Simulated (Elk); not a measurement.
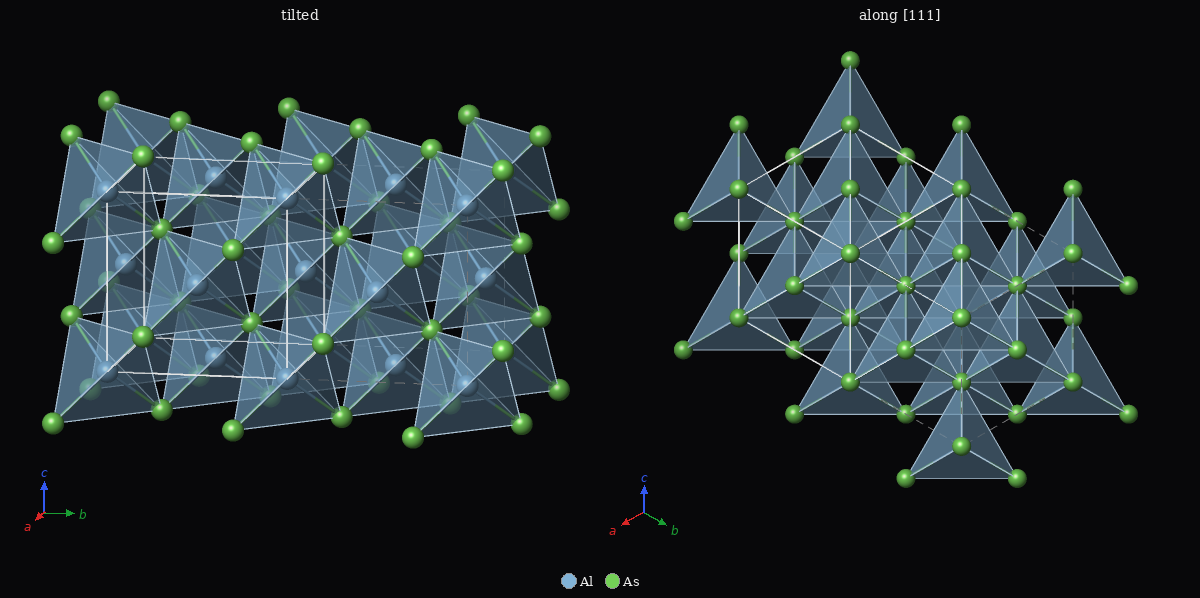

This polyhedral model is shown slightly off an axis and along [111]. The drawing covers 1×2×1 cells, and the solid lines enclose one conventional unit cell. A few atoms beyond the faces are included. Cell: a = 5.661 Å, b = 5.661 Å, c = 5.661 Å, α = 90.00°, β = 90.00°, γ = 90.00°.

Give a description of the structure.

Its composition is AlAs. It is face-centred cubic, space group F-43m (No. 216). It belongs to the family called zinc blende (sphalerite type). It has 8 atoms to the cell (4 Al, 4 As). The polyhedra are AlAs4 tetrahedra; they share corners. Al is linked to four As in a tetrahedral arrangement at about 2.5 Å. Each As atom has four Al in a tetrahedral arrangement at about 2.5 Å around it. The bonds build a three-dimensional framework.

The initial geometry was a structure as deposited in the Crystallography Open Database. Earlier steps of the study may have refined or changed the cell and positions. It was set up as input for a calculation with Elk.

Cost: the Elk run behind this (2 atoms in its input) lasted 5.9 min of wall time on one thread of Arm Neoverse N1. The command was `OMP_NUM_THREADS=1 elk`. The host was shared with other jobs.
